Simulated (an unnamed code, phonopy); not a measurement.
# CaS (Oldhamite): free energy at 300 K against volume, fitted and tested on a withheld row

The database entry behind the starting cell differs from later determinations by our own check (0.1 to 0.3 % short, probably kX units), so it need not match the best structure at ambient conditions.

System: CaS (Oldhamite), 1 Ca and 1 S in the cell, space group Fm-3m. From the study “CaS (Oldhamite, Fm-3m): thermal expansion from first principles”.

Method: DFT RPBE, scalar-relativistic, plane waves, PAW (unnamed code).

Results; the value marked ? is withheld:

| volume (Å³/atom) | free energy at 300 K (meV/atom) |
| --- | --- |
| 24.23 | 4.15 |
| 24.595 | 3.08 |
| 24.991 | 3.74 |
| 25.38 | ? |
| 25.775 | 10.07 |

**Question.** Fit the rows given and predict the free energy at 300 K at volume = 25.38 Å³/atom.

**Law.** Energy against volume follows the Birch–Murnaghan form, which is a polynomial in the Eulerian strain: second order (which fixes B′ at 4), a parabola in t = (V/24.991)^(−2/3) − 1. In symbols, E = c0 + c1 t + c2 t², with free energy at 300 K in meV/atom.

**Fit.** Least squares on 4 rows gives c0 = 3.7391, c1 = -147.252 and c2 = 8015.12.

| volume (Å³/atom) | t | computed | fit | computed − fit |
| --- | --- | --- | --- | --- |
| 24.23 | 0.02083 | 4.15 | 4.150 | 0.000 |
| 24.595 | 0.010705 | 3.08 | 3.081 | -0.001 |
| 24.991 | 0 | 3.74 | 3.739 | 0.001 |
| 25.775 | -0.020382 | 10.07 | 10.070 | 0.000 |

The slope vanishes at t = 0.009186, so the minimum lies at V = 24.991 × (1 + t)^(−3/2) = 24.65 Å³/atom. There B = V d²E/dV² = (4/9)(1 + t)² (d²E/dt²) / V = 47.2 GPa.

**Prediction.** At volume = 25.38 Å³/atom, t = -0.010244, so the law predicts 6.089 meV/atom. The computed value is 6.09 meV/atom, within one unit of its last digit of the prediction. The row lies between fitted rows, so this is an interpolation.

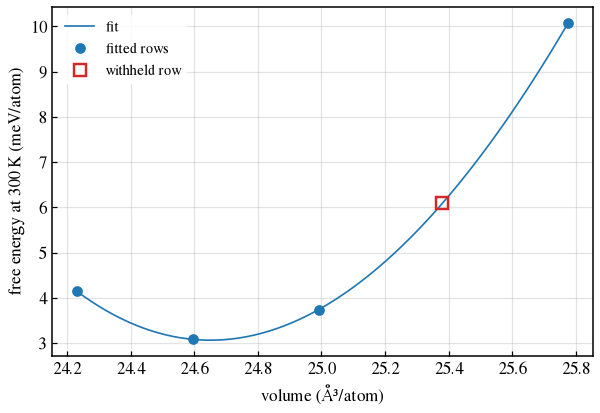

The rows, the fitted law and the withheld row.

Measured cost of this study's runs, whether or not they are used above (unnamed code, RPBE, CaS, 2 atoms), all on 4 threads of Arm Neoverse V2, shared host:

| run | k-mesh | cutoff | q-mesh | runs | wall time |
| --- | --- | --- | --- | --- | --- |
| SCF | 6×6×6 | 420 eV | – | 1 | 0.36 s |
| cell relaxation | 8×8×8 | 420 eV | – | 2 | 0.94 to 2.1 s each |
| DFPT phonons and thermal expansion | 8×8×8 | 487.2 eV | 4×4×4 | 1 | 8.5 min |

[Hosts, paths, dates, database ids (printed as entryN), source tags and the programs' standing remarks are cut or masked in the printed files.]

[A step with changed settings may run another functional than the one named; its input shows which.]
